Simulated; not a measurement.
# A Hubbard U under G0W0: GaCuSe2 (I-42d), part 2 of 2

How do the start's gap and the G0W0 gap of GaCuSe2 (I-42d) follow the U on Cu d?

G0W0 on a series of starts, plane waves, PAW. Known limits of the many-body steps: not at the basis limit; mesh may overstate the screening; d shell near the gap, gap tends to lie low; no spin-orbit coupling; coarse k mesh.

So far. Step 2 (Start PBE): The gap on the mesh goes from 0.23 eV to 0.69 eV, a correction of +0.46 eV. Between the two edge states, bare exchange in place of the xc potential would open the gap by 8.64 eV, and correlation takes back 8.18 eV. Step 3 (Start PBE+U(Cu-d,5)): Against the run with 4×4×4 mesh, 726 empty bands, screening to 150 eV, PAW set soft_1 files on PBE, the gap moves by +0.53 eV, while the start moved by +0.51 eV.

In doubt: one-shot GW on d or f shells is unsure, so the values of those runs are not to be relied on.

## Step 4: Start PBE+U(Cu-d,8)

Level of this step: G0W0 on PBE+U, plane waves, PAW; PAW set soft_1.

input.yaml reads:

```yaml
crystal:
  lattice:
    - [-2.80955, 2.80955, 5.513]
    - [2.80955, -2.80955, 5.513]
    - [2.80955, 2.80955, -5.513]
  atoms:
    - { symbol: Ga, position: [0.5, 0.5, 0.0] }
    - { symbol: Ga, position: [0.25, 0.75, 0.5] }
    - { symbol: Cu, position: [0.0, 0.0, 0.0] }
    - { symbol: Cu, position: [0.75, 0.25, 0.5] }
    - { symbol: Se, position: [0.375, 0.37562, 0.50062] }
    - { symbol: Se, position: [0.62438, 0.125, 0.99938] }
    - { symbol: Se, position: [0.875, 0.87438, 0.49938] }
    - { symbol: Se, position: [0.12562, 0.625, 0.00062] }
kpoints:
  mp_grid: { grid: [4, 4, 4] }
hamiltonian:
  xc: pbe
  hubbard:
    projectors: ortho-atomic
    sites: [{ species: Cu, l: d, u_eff: 8.0 }]
  pseudopotentials: { kind: paw, paw: { folder: soft_1 } }
scf:
  occupations: { method: fixed }
gw:
  n_empty_bands: 726
  ecut_chi: 150.0
  qp_bands: [v2, c2]
  qp_kpoints: band_edges
  screening: { model: contour_deformation }
```

Command:

```sh
dft run input.yaml --threads 2 --pin off --max-ram 73728MiB --backend cuda --events-out ev --progress --plain --runs-dir out --devices 1 --max-vram 13GiB
```

Numbers of over 12 decimals in the logs are rounded to 6 here.

The log of the run:

```text
GPUs: using 1 of 1 available (devices: 1).
[...]
GPU FFT provider: cuFFT
GPU libraries: cuBLAS 13.8.2, cuFFT 12.4.0, cuSOLVER 12.3.4
Crystal: 8 atoms, lattice volume = 174.069 Å³
Basis set: ecut = 420 eV, 3451 PW (Γ)
Bands: 77, of which v1, the nominal top of the filled ones, is band 64 counted from 1 (63 counted from 0)
Symmetry: 8 space group operations
[...]
k-points: 13 of 64 (time reversal used)
[...]
1    66     10.6992   -10.5071    -3.8091   -14.5526  0.7700    10.9374    10.9356  root
[...]
12    63      6.7105   -22.0693     2.7525   -18.9112  0.7421     6.2982     6.3051  root
    12    64      6.7105   -22.0693     2.7525   -18.9112  0.7421     6.2982     6.3051  root
    12    65     10.3009   -11.7266    -3.5765   -15.5779  0.7687    10.5781    10.5756  root
    12    66     10.3009   -11.7266    -3.5765   -15.5779  0.7687    10.5781    10.5756  root
[key lines of the parts left out:]
SCF converged after 12 iterations
Free energy (F): -42695.581451 eV
Fermi energy:    7.853635 eV
```

Elapsed: 100 s, on 1 × NVIDIA H100 80GB HBM3 (shared by 6 runs) with 2 threads of AMD EPYC 7R13 (Zen 3), shared host; peak memory 3.3 GiB.

Numbers from this step:

| Quantity | Value |
| --- | --- |
| bands summed | 790 |
| RPA ε∞ on this mesh (eigenvalues) | 9.728, 9.728, 10.77 |
| plane waves in the screening matrix | 727 |
| G0W0 gap on the mesh | 1.489 eV |
| k of the valence top | 0, 0, 0 |
| k of the conduction bottom | 0, 0, 0 |
| starting gap on the mesh | 0.9275 eV |
| least direct G0W0 gap on the computed points | 1.489 eV |

Against the run with 4×4×4 mesh, 726 empty bands, screening to 150 eV, PAW set soft_1 files on PBE+U(Cu-d,5), the gap moves by +0.26 eV, while the start moved by +0.18 eV.

## Step 5: Start PBE+U(Cu-d,10)

Edit input.yaml of step 4 so:

```diff
@@ -20,3 +20,3 @@
     projectors: ortho-atomic
-    sites: [{ species: Cu, l: d, u_eff: 8.0 }]
+    sites: [{ species: Cu, l: d, u_eff: 10.0 }]
   pseudopotentials: { kind: paw, paw: { folder: soft_1 } }
```

The log of the run:

```text
GPUs: using 1 of 1 available (devices: 1).
[...]
GPU FFT provider: cuFFT
GPU libraries: cuBLAS 13.8.2, cuFFT 12.4.0, cuSOLVER 12.3.4
Crystal: 8 atoms, lattice volume = 174.069 Å³
Basis set: ecut = 420 eV, 3451 PW (Γ)
Bands: 77, of which v1, the nominal top of the filled ones, is band 64 counted from 1 (63 counted from 0)
Symmetry: 8 space group operations
[...]
k-points: 13 of 64 (time reversal used)
[...]
1    66     10.6887   -10.3427    -3.8362   -14.4273  0.7740    10.9387    10.9370  root
[...]
12    63      6.6274   -20.8151     2.4995   -17.8332  0.7482     6.1363     6.1449  root
    12    64      6.6274   -20.8151     2.4995   -17.8332  0.7482     6.1363     6.1449  root
    12    65     10.2830   -11.4799    -3.6220   -15.3889  0.7729    10.5723    10.5700  root
    12    66     10.2830   -11.4799    -3.6220   -15.3889  0.7729    10.5723    10.5700  root
[key lines of the parts left out:]
SCF converged after 11 iterations
Free energy (F): -42695.429665 eV
Fermi energy:    7.769104 eV
```

Elapsed: 2.7 min, on 1 × NVIDIA H100 80GB HBM3 (shared by 6 runs) with 2 threads; peak memory 3.2 GiB.

Numbers from this step:

* bands summed: 790
* RPA ε∞ on this mesh (eigenvalues): 9.136, 9.136, 9.955
* plane waves in the screening matrix: 727
* G0W0 gap on the mesh: 1.632 eV
* k of the valence top: 0, 0, 0
* k of the conduction bottom: 0, 0, 0
* starting gap on the mesh: 1.015 eV
* least direct G0W0 gap on the computed points: 1.632 eV

Against the run with 4×4×4 mesh, 726 empty bands, screening to 150 eV, PAW set soft_1 files on PBE+U(Cu-d,8), the gap moves by +0.14 eV, while the start moved by +0.09 eV.

## Step 6: The series

All with 4×4×4 mesh, 726 empty bands, screening to 150 eV, PAW set soft_1 files. Times are wall times on 1 × NVIDIA H100 80GB HBM3 (shared by 6 runs) with 2 threads of AMD EPYC 7R13 (Zen 3), shared host, good to a factor of about two.

```tsv
U on Cu d (eV)	starting gap (eV)	G0W0 gap (eV)	shift (eV)	mean RPA ε∞	time
0	0.23	0.69	+0.46	75.82	2.2 min
5	0.74	1.23	+0.48	12.17	77 s
8	0.93	1.49	+0.56	10.08	100 s
10	1.01	1.63	+0.62	9.41	2.7 min
```

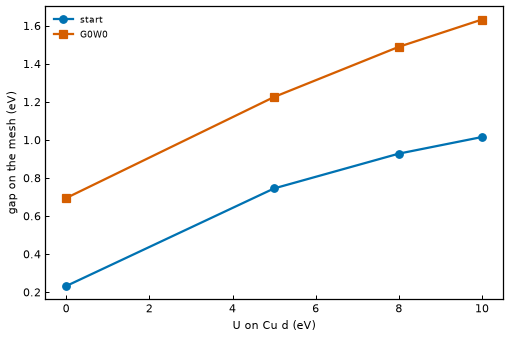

Starting and G0W0 gaps against the U on Cu d.

## Step 7: Results

```
PBE            : start 0.23 eV, G0W0 0.69 eV
PBE+U(Cu-d,5)  : start 0.74 eV, G0W0 1.23 eV
PBE+U(Cu-d,8)  : start 0.93 eV, G0W0 1.49 eV
PBE+U(Cu-d,10) : start 1.01 eV, G0W0 1.63 eV
known limits   : not at the basis limit; mesh may overstate the screening; d shell near the gap, gap tends to lie low; no spin-orbit coupling; coarse k mesh
```

From 0 to 10 eV the starting gap changes by +0.78 eV and the G0W0 gap by +0.94 eV, while the mean ε∞ goes from 75.82 to 9.41. The correction stays positive over the whole series, so no start here reproduces itself. Against experiment, by G0W0@PBE: the gap of 0.69 eV lies −1.03 eV from the measured 1.72 eV (transport, 2018); the gap of 0.69 eV lies −1.01 eV from the measured 1.7 eV (transport, 2018). The fundamental gap at the top of the series is 1.63 eV. These are gaps on a coarse mesh. The calculation has static nuclei and no excitons; a measured gap holds zero-point and thermal motion, which mostly lowers it. Bands and cutoff are finite, so the gap is not at the basis limit. The miss can reach some tenths of an eV and take either sign; the mesh is an error of its own. The 4×4×4 mesh is coarse for this cell (its supercell is 27 Å along the shortest edge). The RPA ε∞ on it, from the PBE start, is 45.69 and 136.09; such meshes misread the long-range screening, most where the gap is narrow. For the PBE start: The RPA ε∞ on this mesh reaches over 25; with a narrow direct gap a coarse mesh can overstate it, and the correction is then too small. A d shell, filled or nearly so, lies near the gap. One-shot GW converges very slowly in bands there, not always from below, and on a semilocal start the gap tends to come out low; starts rich in exact exchange can overshoot instead. The many-body steps are scalar-relativistic: spin-orbit coupling is not in them.

[Paths, hosts, dates, memory and timing lines, banners, echoed tables and standing remarks are left out of the program output.]

[Logs are printed without paths, hosts, clocks, repeated set-up lines and the standing remarks that a program may print on its own settings, such as how far it seeks lower states.]

[Runs of the session that timed out or met a known fault of the program may be left out.]

[Cells called generated may have been cut or substituted from an entry of the Crystallography Open Database or the Materials Project.]

[Hosts, paths, dates, database ids (printed as entryN), source tags and the programs' standing remarks are cut or masked in the printed files.]
